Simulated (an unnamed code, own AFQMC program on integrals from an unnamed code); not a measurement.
# CH₂Ge (singlet): AFQMC on the coupled-cluster ladder at distance Ge1–C2 = 5.894 Å, cc-pVDZ, part 2 of 2

unnamed code, Gaussian basis, and an in-house AFQMC program on its integrals; all values are calculated; cc-pVDZ, frozen cores.

**13. CCSDT(Q) on UHF**

The input, in.yaml:

```yaml
crystal:
  periodic: [false, false, false]
  atoms:
    - {symbol: Ge, position_ang: [0.000000, -0.553965, 2.879449]}
    - {symbol: C, position_ang: [0.000000, 0.273947, -2.956115]}
    - {symbol: H, position_ang: [0.000000, 0.472714, 4.007808]}
    - {symbol: H, position_ang: [0.000000, -0.192696, -3.931142]}
basis:
  gaussian: {orbitals: cc-pVDZ}
magnetization: {spin_polarized: true, initial_magnetization: 0}
correlation: {method: ccsdt_q, electrons: outside_noble_gas}
```

Launch:

```
$ dft run in.yaml --threads 1 --pin off --events-out ev --progress --plain --max-ram 1382MiB
```

The log of the run, shortened:

```text
Functional definition: HF
  name "HF"
  cite "Fock, Z. Phys. 61, 126 (1930) doi:10.1007/BF01340294"
  parent pbe
[...]
914 factors; integrals over basis functions are off by at most 2.1e-7 eV
[...]
mean field -57528.59479558 eV, -2114.1368644553 hartree, gradient 4.8e-11 eV, S^2 1.358105; 47 other end points of the search recorded, 0 dependent functions left out
determinant -57528.59479558 eV, -2114.1368644553 hartree, with singles and doubles -57533.50563629 eV, -2114.3173345230 hartree
determinant -57528.59477732 eV, -2114.1368637844 hartree, with singles and doubles -57533.50562561 eV, -2114.3173341305 hartree
determinant -57528.59475330 eV, -2114.1368629016 hartree, with singles and doubles -57533.50561375 eV, -2114.3173336944 hartree
determinant -57528.59419806 eV, -2114.1368424970 hartree, with singles and doubles -57533.50570520 eV, -2114.3173370554 hartree
[...]
determinant -57528.49986819 eV, -2114.1333759381 hartree, with singles and doubles -57533.56754199 eV, -2114.3196095153 hartree
determinant -57528.48643654 eV, -2114.1328823342 hartree, with singles and doubles -57533.55652299 eV, -2114.3192045748 hartree
determinant -57528.48373846 eV, -2114.1327831816 hartree, with singles and doubles -57533.55443957 eV, -2114.3191280103 hartree
15 core orbitals not correlated: weight in the atoms' cores, before any rotation towards them, 1.000 or more for the frozen orbitals, at most 0.000 for the correlated occupied ones
reference -57528.49986819 eV, -2114.1333759381 hartree; 5, 5 occupied and 31, 31 virtual orbitals, 914 factors
second order -3.79057237 eV of doubles, -0.00000000 eV of singles
cycle   1  -4.64670956 eV  change   -8.6e-1 eV  update   7.8e-2
[...]
cycle  41  -5.17745657 eV  change   -1.3e-7 eV  update   1.2e-6
perturbative correction -0.00264032 eV, -0.0000970298 hartree
Total energy: -57533.67996507 eV, -2114.3237409875 hartree
```

Run time: 89 s. Hardware: 1 thread of Arm Neoverse V2, shared host; peak memory 0.29 GiB.

From the report: ⟨S²⟩ of the determinant 1.018 (pure singlet: 0.00); correlation -5.1801 eV; T1 0.012; largest double amplitude 0.11. The determinant is far from a pure spin state, so its energy mixes those of several spin states (harmless only where they are near-degenerate, as at dissociation).

**14. Phaseless AFQMC, CISD trial on UHF**

It reads the integrals that the CCSD(T) run on this determinant wrote.

Launch:

```
$ afqmc ham --method phaseless --trial cisd --walkers 60 --populations 1 --least-time 40 --time-step 0.005 --steps-per-block 50 --equilibration-blocks 40 --max-blocks 300 --target-error 0.00076 --factor-cut 1e-05 --start spin_pure --seed 963 --release-times 0.24,0.51,0.99,1.62,2.4 --release-step 0.03 --release-every 4 --taylor-order 6
```

The log of the run:

```text
orbitals 36  electrons 5 5  factors 242 of 548
reference energy -2114.13337450 Eh
CCSD correlation -0.18623275 Eh in 15 cycles, weight of the determinant in the CISD state 0.8793
energy of the start -2114.319219 Eh
 block  time / (1/Eh)  mean weight  energy / Eh
     1     0.250  1.0000  -2114.316784
     2     0.500  1.0000  -2114.317046
     3     0.750  0.9991  -2114.318602
     4     1.000  0.9988  -2114.319432
     5     1.250  1.0001  -2114.322938
     6     1.500  0.9996  -2114.325104
     7     1.750  0.9991  -2114.325129
     8     2.000  0.9986  -2114.323963
     9     2.250  0.9995  -2114.322652
    10     2.500  1.0013  -2114.321804
    11     2.750  1.0008  -2114.322293
    16     4.000  1.0002  -2114.322404
    21     5.250  0.9997  -2114.322327
    26     6.500  1.0007  -2114.321673
    31     7.750  0.9991  -2114.318718
    36     9.000  1.0007  -2114.323961
    41    10.250  0.9991  -2114.324229
    46    11.500  0.9975  -2114.324259
    51    12.750  1.0012  -2114.321488
    56    14.000  1.0008  -2114.318955
    61    15.250  0.9979  -2114.326427
    66    16.500  0.9995  -2114.323431
    71    17.750  1.0015  -2114.325578
    76    19.000  0.9983  -2114.321135
    81    20.250  1.0000  -2114.324673
    86    21.500  1.0017  -2114.324165
    91    22.750  0.9983  -2114.321582
    96    24.000  1.0009  -2114.326516
   101    25.250  1.0002  -2114.324485
   106    26.500  1.0007  -2114.320149
   111    27.750  0.9959  -2114.325677
   116    29.000  1.0058  -2114.326240
   121    30.250  0.9967  -2114.321145
   126    31.500  1.0008  -2114.323052
   131    32.750  0.9962  -2114.323119
   136    34.000  0.9984  -2114.324106
   141    35.250  1.0017  -2114.326846
   146    36.500  1.0020  -2114.321414
   151    37.750  0.9992  -2114.320615
   156    39.000  1.0002  -2114.324868
   161    40.250  0.9991  -2114.321790
   166    41.500  0.9979  -2114.322789
   171    42.750  0.9988  -2114.321009
   176    44.000  1.0005  -2114.323874
   181    45.250  1.0020  -2114.323954
   186    46.500  0.9980  -2114.322200
   191    47.750  1.0018  -2114.325864
   196    49.000  1.0020  -2114.324474
blocks merged  error / Eh  count
     1  0.000199  160
     2  0.000230  80
     4  0.000283  40
     8  0.000326  20
    16  0.000267  10
released: time / (1/Eh)  energy / Eh  error  mean overlap
  0.24  -2114.323502  0.000411  1.0006
  0.51  -2114.323829  0.000449  1.0091
  0.99  -2114.324070  0.000442  0.9996
  1.62  -2114.323904  0.000496  0.9934
  2.40  -2114.324696  0.000744  0.9962
energy -2114.323311 +/- 0.000326 Eh
```

Energy -57533.6683 ± 0.0089 eV. Caveats: constraint bias not in the error.

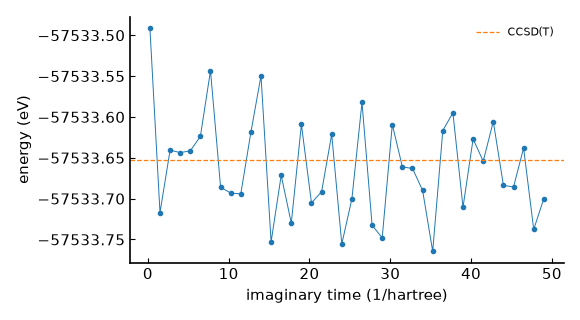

Block energies along the walk.

**15. Phaseless AFQMC, single-determinant trial on UHF**

It reads the integrals that the CCSD(T) run on this determinant wrote.

Launch:

```
$ afqmc ham --method phaseless --trial hf --walkers 120 --populations 1 --least-time 40 --time-step 0.005 --steps-per-block 20 --equilibration-blocks 160 --max-blocks 600 --target-error 0.00228 --factor-cut 1e-05 --start spin_pure --seed 7928 --taylor-order 6
```

The log of the run:

```text
orbitals 36  electrons 5 5  factors 242 of 548
reference energy -2114.13337450 Eh
CCSD correlation -0.18623275 Eh in 15 cycles, weight of the determinant in the CISD state 0.8793
energy of the start -2114.133604 Eh
 block  time / (1/Eh)  mean weight  energy / Eh
     1     0.100  1.0004  -2114.164585
     2     0.200  1.0010  -2114.194294
     3     0.300  1.0003  -2114.214837
     4     0.400  1.0001  -2114.229402
     5     0.500  1.0018  -2114.243197
     6     0.600  1.0014  -2114.252084
     7     0.700  1.0001  -2114.260524
     8     0.800  1.0009  -2114.271263
     9     0.900  1.0017  -2114.281146
    10     1.000  1.0009  -2114.283590
    15     1.500  0.9991  -2114.291427
    29     2.900  1.0010  -2114.295538
    43     4.300  1.0000  -2114.321039
    57     5.700  0.9997  -2114.324254
    71     7.100  1.0011  -2114.322078
    85     8.500  1.0007  -2114.320168
    99     9.900  0.9994  -2114.313496
   113    11.300  1.0006  -2114.323006
   127    12.700  1.0007  -2114.315348
   141    14.100  1.0004  -2114.310523
   155    15.500  1.0006  -2114.291079
   169    16.900  0.9991  -2114.303484
   183    18.300  0.9981  -2114.312620
   197    19.700  0.9962  -2114.313250
   211    21.100  0.9991  -2114.310084
   225    22.500  0.9998  -2114.314671
   239    23.900  1.0004  -2114.307441
   253    25.300  0.9983  -2114.317485
   267    26.700  0.9999  -2114.322410
   281    28.100  0.9977  -2114.321863
   295    29.500  1.0000  -2114.315186
   309    30.900  1.0018  -2114.286394
   323    32.300  1.0004  -2114.304287
   337    33.700  0.9990  -2114.325713
   351    35.100  1.0006  -2114.293889
   365    36.500  1.0012  -2114.309658
   379    37.900  1.0004  -2114.302058
   393    39.300  1.0001  -2114.344346
   407    40.700  0.9991  -2114.327183
   421    42.100  1.0013  -2114.313438
   435    43.500  0.9999  -2114.318780
   449    44.900  1.0001  -2114.312005
   463    46.300  0.9991  -2114.317234
   477    47.700  0.9941  -2114.338425
   491    49.100  0.9977  -2114.332290
   505    50.500  1.0002  -2114.306470
   519    51.900  1.0011  -2114.317340
   533    53.300  0.9969  -2114.297415
   547    54.700  0.9978  -2114.309534
blocks merged  error / Eh  count
     1  0.000615  400
     2  0.000807  200
     4  0.001053  100
     8  0.001321  50
    16  0.001528  25
    32  0.001068  12
energy -2114.314232 +/- 0.001528 Eh
```

Energy -57533.4212 ± 0.0416 eV. Caveats: constraint bias not in the error.

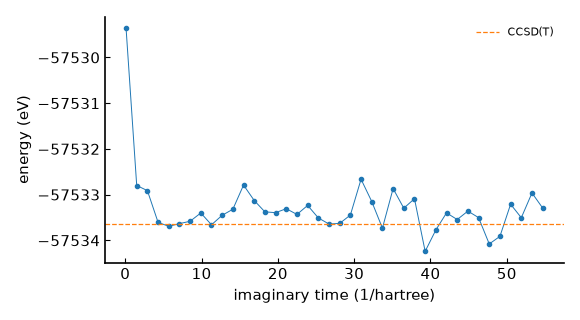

Block energies along the walk.

**16. All levels side by side**

On the RHF determinant, counted from CCSDT(Q) (a yardstick, not exact):

```csv
level,energy (eV),from CCSDT(Q) (kJ/mol),statistical error (kJ/mol)
HF,-57523.7037,+962.4,
MP2,-57532.3841,+124.9,
CCSD,-57532.8699,+78.0,
CCSD(T),-57534.0463,-35.5,
CCSDT(Q),-57533.6785,0.0,
"Phaseless AFQMC, CISD trial, step 0.005, 60 walkers",-57533.2313,+43.1,4.8
```

On the UHF determinant, counted from CCSDT(Q) (a yardstick, not exact):

```csv
level,energy (eV),from CCSDT(Q) (kJ/mol),statistical error (kJ/mol)
HF,-57528.4998,+499.8,
MP2,-57532.2904,+134.1,
CCSD,-57533.5675,+10.9,
CCSD(T),-57533.6524,+2.7,
CCSDT(Q),-57533.6800,0.0,
"Phaseless AFQMC, CISD trial, step 0.005, 60 walkers",-57533.6683,+1.1,0.9
"Phaseless AFQMC, single-determinant trial, step 0.005, 120 walkers",-57533.4212,+25.0,4.0
```

The functionals' totals stand on their own zeros and serve differences with other points: PBE -57568.171 eV; r2SCAN -57577.394 eV; PBE0 -57569.954 eV; B3LYP -57580.063 eV; wB97M-V -57574.892 eV; B2PLYP -57566.105 eV.

**17. Results**

The summary covers parts 1 to 2.

```
                                                      quantity               value
                                  CCSD(T) on RHF from CCSDT(Q)        -35.5 kJ/mol
              Phaseless AFQMC, CISD trial on RHF from CCSDT(Q)  +43.1 ± 4.8 kJ/mol
                                  CCSD(T) on UHF from CCSDT(Q)         +2.7 kJ/mol
              Phaseless AFQMC, CISD trial on UHF from CCSDT(Q)   +1.1 ± 0.9 kJ/mol
Phaseless AFQMC, single-determinant trial on UHF from CCSDT(Q)  +25.0 ± 4.0 kJ/mol
```

In words: On RHF the phaseless walk with the CISD trial lies +43.1 kJ/mol from CCSDT(Q), 9 times its error bar. On UHF the phaseless walk with the CISD trial lies +1.1 kJ/mol from CCSDT(Q), within three error bars. A single-determinant trial moves the result by +23.8 kJ/mol. Error bars are statistical and leave out the constraint, the time step and what remains of the start.
